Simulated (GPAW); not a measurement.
## Cost against accuracy in the optics of SrVS3 (model structure)

Settings are changed, step by step, from a base run on SrVS3 (model structure). The cell was made here by substitution or stacking, whether or not such a phase is known. It was built so: All O replaced by S in the Pm-3m structure of SrVO3. The cell given below was relaxed beforehand with the unnamed code.

Calculated with GPAW 26.7.0; DFT, PBE, plane-wave PAW (GPAW data sets), scalar-relativistic, RPA, optical limit.

### Step 1. Set-up

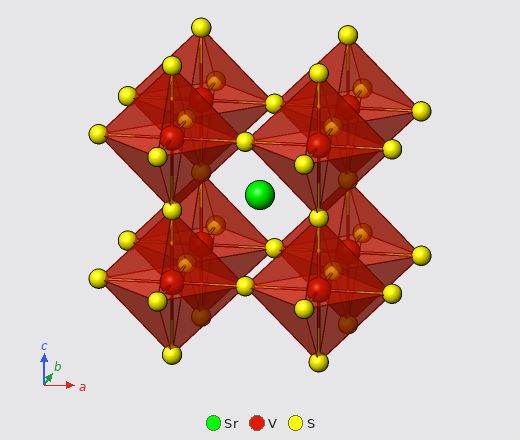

Start, viewed slightly off an axis; strontium green, vanadium red, sulfur yellow. Some periodic images of atoms are drawn too.

### Step 2. Ground state

The self-consistent density comes first; it also tells whether there is a gap, which decides the occupations and the need for a Drude term.

This step: DFT, PBE, plane-wave PAW (GPAW data sets), scalar-relativistic, ground state (GPAW 26.7.0).

The input, gs.py:

```python
from ase import Atoms
from ase.dft.bandgap import bandgap
from gpaw import GPAW, PW, FermiDirac

atoms = Atoms(['Sr', 'V', 'S', 'S', 'S'],
              cell=[[4.68639046, 0.00000000, 0.00000000],
                    [0.00000000, 4.68639046, 0.00000000],
                    [0.00000000, 0.00000000, 4.68639046]],
              scaled_positions=[[0.50000000, 0.50000000, 0.50000000],
                                [0.00000000, 0.00000000, 1.00000000],
                                [1.00000000, 1.00000000, 0.50000000],
                                [1.00000000, 0.50000000, 0.00000000],
                                [0.50000000, 0.00000000, 0.00000000]],
              pbc=[True, True, True])
atoms.set_initial_magnetic_moments([0.0, 2.0, 0.0, 0.0, 0.0])
atoms.calc = GPAW(mode=PW(400), xc='PBE', kpts={'size': (5, 5, 5), 'gamma': True},
                  occupations=FermiDirac(0.05), maxiter=150, txt='gs.txt')
print('energy (eV)', atoms.get_potential_energy())
print('Fermi level (eV)', atoms.calc.get_fermi_level())
print('valence electrons', atoms.calc.get_number_of_electrons())
print('gap (eV)', bandgap(atoms.calc, output=None)[0])
print('direct gap (eV)', bandgap(atoms.calc, direct=True, output=None)[0])
print('moments', atoms.get_magnetic_moments().round(3).tolist())
atoms.calc.write('gs.gpw')
```

Launch:

```bash
$ OMP_NUM_THREADS=1 python gs.py
```

Numbers of over 12 decimals in the logs are rounded to 6 here.

What it wrote:

```text
__  _  _
 | _ |_)|_||  |
 |__||  | ||/\| - 26.7.0

Versions:
  Python: 3.12.14
  ASE:    3.29.0
  Numpy:  2.5.5
  Scipy:  1.18.1
  Libxc:  7.0.0

Input parameters:
  mode=PW(ecut=400.0),
  kpts=MonkhorstPack(size=(5, 5, 5), gamma=True),
  maxiter=150,
  occupations=Occupations(name='fermi-dirac', width=0.05, fixmagmom=False),
  xc=XC(name='PBE')

Diagonalizing LCAO Hamiltonian
Converting LCAO to pw mode
[...]
|         16 |         5.023 |     1.000 |         5.017 |     1.000 |
[...]
|         28 |        10.634 |     0.000 |        10.715 |     0.000 |
|         29 |        10.634 |     0.000 |        10.715 |     0.000 |

No gap
No difference between direct/indirect transitions

--- standard output ---
energy (eV) -28.272758
Fermi level (eV) 6.447275
valence electrons 41.0
gap (eV) 0.0
direct gap (eV) 0.0
moments [0.002, 0.723, -0.01, -0.01, -0.01]
[key lines of the parts left out:]
Converged in 13 steps
Free energy:     -28.283871
dipole moment: (-41.421205, -41.421205, -41.421205)  # |e|*Ang
```

Elapsed: 20 s, on 1 thread of Intel Xeon 6975P-C (Granite Rapids), shared host; peak memory 0.18 GiB.

This step gave:

* energy: -28.27 eV
* Fermi energy: 6.447 eV
* electrons: 41
* site moments: 0.002, 0.723, -0.01, -0.01, -0.01 μB

There are states at the Fermi level within the smearing, so the occupations stay smeared and the carriers get a Drude term.

### Step 3. Bands for the response

At the fixed density, many empty bands are solved on the mesh of the response, since the spectrum sums over them.

This step: DFT, PBE, plane-wave PAW (GPAW data sets), scalar-relativistic, bands at fixed density (GPAW 26.7.0).

The input, nscf.py:

```python
from ase.dft.bandgap import bandgap
from gpaw import GPAW, FermiDirac

calc = GPAW('gs.gpw').fixed_density(kpts={'size': (8, 8, 8), 'gamma': True}, nbands=56, convergence={'bands': 50},
                                    occupations=FermiDirac(0.05), txt='nscf.txt')
print('gap (eV)', bandgap(calc, output=None)[0])
print('direct gap (eV)', bandgap(calc, direct=True, output=None)[0])
calc.write('full.gpw', mode='all')
```

Launch:

```bash
$ OMP_NUM_THREADS=1 python nscf.py
```

What it wrote:

```text
Diagonalizing LCAO Hamiltonian
Converting LCAO to pw mode
convergence criteria:
- Maximum integral of absolute [eigenst]ate change: 4e-08 eV^2 / valence electron
maximum number of iterations: 150

SCF iterations
|iter     |      energy | eigst |  dens |  magmom |
|iter:   1||             | +3.07 |       |  +0.7871|
|iter:   2||             | +2.00 |       |  +0.7871|
|iter:   3||             | +1.16 |       |  +0.7871|
[...]
|iter:  13||             | -6.91 |       |  +0.7871|
|iter:  14||             | -7.38 |       |  +0.7871|
|iter:  15||             | -7.83c|       |  +0.7871|
SCF steps: 15
  __  _  _
 | _ |_)|_||  |
 |__||  | ||/\| - 26.7.0

Versions:
  Python: 3.12.14
  ASE:    3.29.0
  Numpy:  2.5.5
  Scipy:  1.18.1
  Libxc:  7.0.0

Input parameters:
  mode=PW(ecut=400.0),
  convergence={'bands': 50},
  gpts=array([24, 24, 24]),
  kpts=MonkhorstPack(size=(8, 8, 8), gamma=True),
  maxiter=150,
  nbands=56,
  occupations=Occupations(name='fermi-dirac', width=0.05, fixmagmom=False),
  parallel={},
  xc=XC(name='PBE')

--- standard output ---
gap (eV) 0.0
direct gap (eV) 0.0
```

Wall time 1.7 min (1 thread); peak memory 0.3 GiB.

### Step 4. Dielectric function, RPA

Local fields let the induced charge screen the field inside the cell, which as a rule lowers ε, most along directions where the density is uneven.

This step: DFT, PBE, plane-wave PAW (GPAW data sets), scalar-relativistic, RPA, optical limit (GPAW 26.7.0).

The input, df.py:

```python
from gpaw.response.df import DielectricFunction

df = DielectricFunction('full.gpw', frequencies={'type': 'nonlinear', 'domega0': 0.03, 'omega2': 8},
                        ecut=50,
                        eta=0.1,
                        nbands=50,
                        rate=0.1,
                        txt='df.txt')
for direction in ['x']:
    df.get_dielectric_function(xc='RPA', direction=direction, filename=f'df_{direction}.csv')
```

Launch:

```bash
$ OMP_NUM_THREADS=1 python df.py
```

What it wrote:

```text
Using integrator: PointIntegrator
NonLinearFrequencyDescriptor(from 0.000 to 84.484 eV, 525 points)
Nonperiodic BCs:  [False False False]
Using integrator: PointIntegrator
NonLinearFrequencyDescriptor(from 0.000 to 84.484 eV, 525 points)
Nonperiodic BCs:  [False False False]
Using integrator: PointIntegrator

Calculating chi0 body with:
    Ground state adapter containing:
    Number of spins: 2
    Number of kpoints: 512
    Number of irreducible kpoints: 35
    Number of completely occupied states: 17
    Number of partially occupied states: 25

[...]
Integral kind: spectral function wings

Calculating drude chi0 with:
    Number of frequency points:525
    Plasma frequency decay rate: 0.1 eV

    Ground state adapter containing:
    Number of spins: 2
    Number of kpoints: 512
    Number of irreducible kpoints: 35
    Number of completely occupied states: 17
    Number of partially occupied states: 25

Symmetries of q_c:
    Direct symmetries (Uq -> q): 48
    Indirect symmetries (TUq -> q): 0
In total 48 allowed symmetries.

35 groups of equivalent kpoints. 93.1640625% reduction.

Integral kind: intraband
Plasma frequency:
[[3.64+0.j 0.  +0.j 0.  +0.j]
 [0.  +0.j 3.64+0.j 0.  +0.j]
 [0.  +0.j 0.  +0.j 3.64+0.j]]
```

Elapsed: 26 s, on 1 thread; peak memory 0.44 GiB.

Sum at mesh points, not converged in k. Table of Im ε, E ∥ x by photon energy; read off at these points:

```tsv
photon energy (eV)	Im ε, E ∥ x
1.0	19.9
1.2	21.1
2.0	10.9
3.0	4.08
4.0	3.11
5.0	6.80
6.0	4.18
7.0	3.04
8.0	3.82
9.0	3.34
10.0	2.71
11.0	2.36
12.0	1.72
13.0	1.26
14.0	1.18
15.0	1.08
16.0	1.14
17.0	0.891
18.0	0.943
```

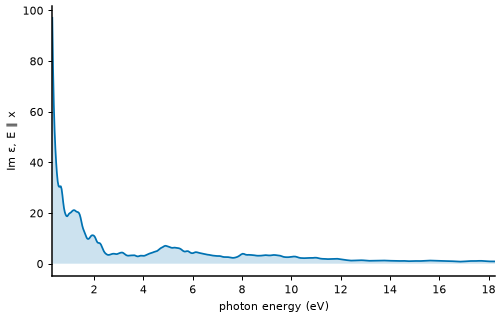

Im ε, E ∥ x against photon energy.

The Im ε, E ∥ x has a distinct peak at 4.89 eV. 

### Step 5. Carrier damping, 0.01 eV

The carriers' scattering rate is a typed number in the Drude term.

Changes to df.py since step 4:

```diff
@@ -6,3 +6,3 @@
                         nbands=50,
-                        rate=0.1,
+                        rate=0.01,
                         txt='df.txt')
```

Launch:

```bash
$ OMP_NUM_THREADS=1 python df.py
```

What it wrote:

```text
Using integrator: PointIntegrator
NonLinearFrequencyDescriptor(from 0.000 to 84.484 eV, 525 points)
Nonperiodic BCs:  [False False False]
Using integrator: PointIntegrator
NonLinearFrequencyDescriptor(from 0.000 to 84.484 eV, 525 points)
Nonperiodic BCs:  [False False False]
Using integrator: PointIntegrator

Calculating chi0 body with:
    Ground state adapter containing:
    Number of spins: 2
    Number of kpoints: 512
    Number of irreducible kpoints: 35
    Number of completely occupied states: 17
    Number of partially occupied states: 25

[...]
Integral kind: spectral function wings

Calculating drude chi0 with:
    Number of frequency points:525
    Plasma frequency decay rate: 0.01 eV

    Ground state adapter containing:
    Number of spins: 2
    Number of kpoints: 512
    Number of irreducible kpoints: 35
    Number of completely occupied states: 17
    Number of partially occupied states: 25

Symmetries of q_c:
    Direct symmetries (Uq -> q): 48
    Indirect symmetries (TUq -> q): 0
In total 48 allowed symmetries.

35 groups of equivalent kpoints. 93.1640625% reduction.

Integral kind: intraband
Plasma frequency:
[[3.64+0.j 0.  +0.j 0.  +0.j]
 [0.  -0.j 3.64+0.j 0.  +0.j]
 [0.  +0.j 0.  +0.j 3.64+0.j]]
```

The job ended after 27 s (1 thread; peak memory 0.45 GiB).

The Im ε has structure finer than the step of the table below, so its rows give means over 2 eV, whole bins alone (the curve runs from 0.305 to 18.3 eV). Peaks (eV: height): base run 4.9: 7.08; carrier damping, 0.01 eV 0.7: 22.3, 1.2: 19.8, 4.9: 7.06.

The runs together. The Im ε by photon energy; means over each step:

```tsv
photon energy (eV)	base run	carrier damping, 0.01 eV
2	10.6	10.1
4	4.27	4.22
6	4.68	4.67
8	3.08	3.07
10	2.73	2.72
12	1.66	1.66
14	1.15	1.15
16	1.06	1.06
```

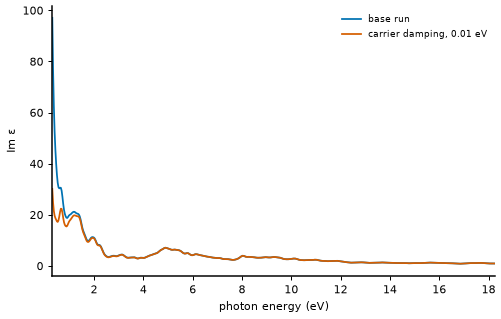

Im ε, plotted against photon energy.

### Step 6. Tetrahedron sum

Tetrahedron integration interpolates energies linearly between mesh points.

Changes to df.py since step 5:

```diff
@@ -6,3 +6,4 @@
                         nbands=50,
-                        rate=0.01,
+                        integrationmode='tetrahedron integration',
+                        rate=0.1,
                         txt='df.txt')
```

Launch:

```bash
$ OMP_NUM_THREADS=1 python df.py
```

What it wrote:

```text
Using integrator: TetrahedronIntegrator
NonLinearFrequencyDescriptor(from 0.000 to 84.484 eV, 525 points)
Nonperiodic BCs:  [False False False]
Using integrator: TetrahedronIntegrator
NonLinearFrequencyDescriptor(from 0.000 to 84.484 eV, 525 points)
Nonperiodic BCs:  [False False False]
Using integrator: TetrahedronIntegrator

Calculating chi0 body with:
    Ground state adapter containing:
    Number of spins: 2
    Number of kpoints: 512
    Number of irreducible kpoints: 35
    Number of completely occupied states: 17
    Number of partially occupied states: 25

[...]
In total 48 allowed symmetries.

35 groups of equivalent kpoints. 93.1640625% reduction.

Calculating drude chi0 with:
    Number of frequency points:525
    Plasma frequency decay rate: 0.1 eV

    Ground state adapter containing:
    Number of spins: 2
    Number of kpoints: 512
    Number of irreducible kpoints: 35
    Number of completely occupied states: 17
    Number of partially occupied states: 25

Symmetries of q_c:
    Direct symmetries (Uq -> q): 48
    Indirect symmetries (TUq -> q): 0
In total 48 allowed symmetries.

35 groups of equivalent kpoints. 93.1640625% reduction.

Plasma frequency:
[[2.63+0.j 0.  +0.j 0.  +0.j]
 [0.  +0.j 2.63+0.j 0.  +0.j]
 [0.  +0.j 0.  +0.j 2.63+0.j]]
```

It took 33 s on 1 thread; peak memory 0.45 GiB.

The tetrahedron sum gives smoother curves; where it departs from the point sum, at least one of the two isn't converged on this mesh.

The Im ε has structure finer than the step of the table below, so its rows give means over 2 eV, whole bins alone (the curve runs from 0.305 to 18.3 eV). Peaks (eV: height): base run 4.9: 7.08; tetrahedron sum 5.3: 6.77.

The runs together. The Im ε by photon energy; means over each step:

```tsv
photon energy (eV)	base run	tetrahedron sum
2	10.6	11.3
4	4.27	4.09
6	4.68	4.94
8	3.08	3.15
10	2.73	2.75
12	1.66	1.66
14	1.15	1.14
16	1.06	1.07
```

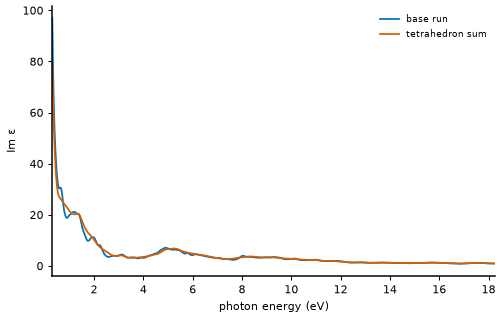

Im ε, plotted against photon energy.

### Step 7. Coarser mesh, 4×4×4

A change of the response mesh tests the sum over the zone.

This step: DFT, PBE, plane-wave PAW (GPAW data sets), scalar-relativistic, bands at fixed density (GPAW 26.7.0).

Changes to nscf.py since step 3:

```diff
@@ -3,3 +3,3 @@
 
-calc = GPAW('gs.gpw').fixed_density(kpts={'size': (8, 8, 8), 'gamma': True}, nbands=56, convergence={'bands': 50},
+calc = GPAW('gs.gpw').fixed_density(kpts={'size': (4, 4, 4), 'gamma': True}, nbands=56, convergence={'bands': 50},
                                     occupations=FermiDirac(0.05), txt='nscf.txt')
```

Launch:

```bash
$ OMP_NUM_THREADS=1 python nscf.py
```

What it wrote:

```text
Diagonalizing LCAO Hamiltonian
Converting LCAO to pw mode
convergence criteria:
- Maximum integral of absolute [eigenst]ate change: 4e-08 eV^2 / valence electron
maximum number of iterations: 150

SCF iterations
|iter     |      energy | eigst |  dens |  magmom |
|iter:   1||             | +3.08 |       |  +0.7871|
|iter:   2||             | +2.01 |       |  +0.7871|
|iter:   3||             | +1.18 |       |  +0.7871|
[...]
|iter:  13||             | -6.53 |       |  +0.7871|
|iter:  14||             | -7.08 |       |  +0.7871|
|iter:  15||             | -7.58c|       |  +0.7871|
SCF steps: 15
  __  _  _
 | _ |_)|_||  |
 |__||  | ||/\| - 26.7.0

Versions:
  Python: 3.12.14
  ASE:    3.29.0
  Numpy:  2.5.5
  Scipy:  1.18.1
  Libxc:  7.0.0

Input parameters:
  mode=PW(ecut=400.0),
  convergence={'bands': 50},
  gpts=array([24, 24, 24]),
  kpts=MonkhorstPack(size=(4, 4, 4), gamma=True),
  maxiter=150,
  nbands=56,
  occupations=Occupations(name='fermi-dirac', width=0.05, fixmagmom=False),
  parallel={},
  xc=XC(name='PBE')

--- standard output ---
gap (eV) 0.0
direct gap (eV) 0.0
```

The job ended after 30 s (1 thread; peak memory 0.21 GiB).

### Step 8. Dielectric function on the coarser mesh, 4×4×4

This step: DFT, PBE, plane-wave PAW (GPAW data sets), scalar-relativistic, RPA, optical limit (GPAW 26.7.0).

Changes to df.py since step 6:

```diff
@@ -6,3 +6,2 @@
                         nbands=50,
-                        integrationmode='tetrahedron integration',
                         rate=0.1,
```

Launch:

```bash
$ OMP_NUM_THREADS=1 python df.py
```

What it wrote:

```text
Using integrator: PointIntegrator
NonLinearFrequencyDescriptor(from 0.000 to 83.625 eV, 524 points)
Nonperiodic BCs:  [False False False]
Using integrator: PointIntegrator
NonLinearFrequencyDescriptor(from 0.000 to 83.625 eV, 524 points)
Nonperiodic BCs:  [False False False]
Using integrator: PointIntegrator

Calculating chi0 body with:
    Ground state adapter containing:
    Number of spins: 2
    Number of kpoints: 64
    Number of irreducible kpoints: 10
    Number of completely occupied states: 17
    Number of partially occupied states: 25

[...]
Integral kind: spectral function wings

Calculating drude chi0 with:
    Number of frequency points:524
    Plasma frequency decay rate: 0.1 eV

    Ground state adapter containing:
    Number of spins: 2
    Number of kpoints: 64
    Number of irreducible kpoints: 10
    Number of completely occupied states: 17
    Number of partially occupied states: 25

Symmetries of q_c:
    Direct symmetries (Uq -> q): 48
    Indirect symmetries (TUq -> q): 0
In total 48 allowed symmetries.

10 groups of equivalent kpoints. 84.375% reduction.

Integral kind: intraband
Plasma frequency:
[[2.56-0.j 0.  -0.j 0.  +0.j]
 [0.  +0.j 2.56-0.j 0.  +0.j]
 [0.  +0.j 0.  +0.j 2.56-0.j]]
```

The job ended after 9.6 s (1 thread; peak memory 0.44 GiB).

The sum runs over mesh points 0.34 Å⁻¹ apart with no interpolation, so peaks are partly noise of the mesh, and the Drude plasma energy, a sum over the Fermi surface, isn't converged.

The Im ε has structure finer than the step of the table below, so its rows give means over 1 eV, whole bins alone (the curve runs from 0.305 to 18.3 eV). Peaks (eV: height): base run 4.9: 7.08; dielectric function on the coarser mesh, 4×4×4 1.1: 29.3, 1.6: 20.3, 2.8: 9.70, 4.6: 6.78.

The runs together. Im ε against photon energy; means over each step:

```tsv
photon energy (eV)	base run	dielectric function on the coarser mesh, 4×4×4
1	22.5	22.9
2	9.38	10.0
3	3.76	6.20
4	3.55	3.54
5	6.26	5.35
6	4.54	4.67
7	3.05	3.04
8	3.15	2.92
9	3.30	2.73
10	2.64	2.97
11	2.15	2.11
12	1.65	1.63
13	1.25	1.19
14	1.18	1.06
15	1.08	1.23
16	1.12	1.03
17	0.956	0.988
```

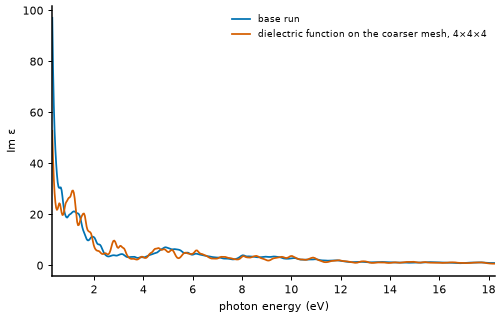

Im ε against photon energy.

### Step 9. Results

**Reading.** The carriers' damping of 0.1 eV is typed, not computed; it shapes the response at the lowest energies. The magnetic state comes from one start and need not be the lowest. The curves end at 18 eV, about where the summed bands run out. In this version of GPAW the matrix elements of the optical limit are incomplete, which can lower ε − 1 by up to a tenth where first-row anions or d states rule, and shift it by more in d metals. GPAW's carrier term has the form −ωp²/(ω + i·rate)², which damps like twice the rate and fails at low energy, so the curves leave the lowest energies out. In the base run the sum runs over mesh points 0.17 Å⁻¹ apart with no interpolation, so peaks are partly noise of the mesh, and the Drude plasma energy, a sum over the Fermi surface, isn't converged.

[Machine, clock and banner lines and Python warnings are left out of the logs.]

[Logs are printed without paths, hosts, clocks, repeated set-up lines and the standing remarks that a program may print on its own settings, such as how far it seeks lower states.]

[Hosts, paths, dates, database ids (printed as entryN), source tags and the programs' standing remarks are cut or masked in the printed files.]
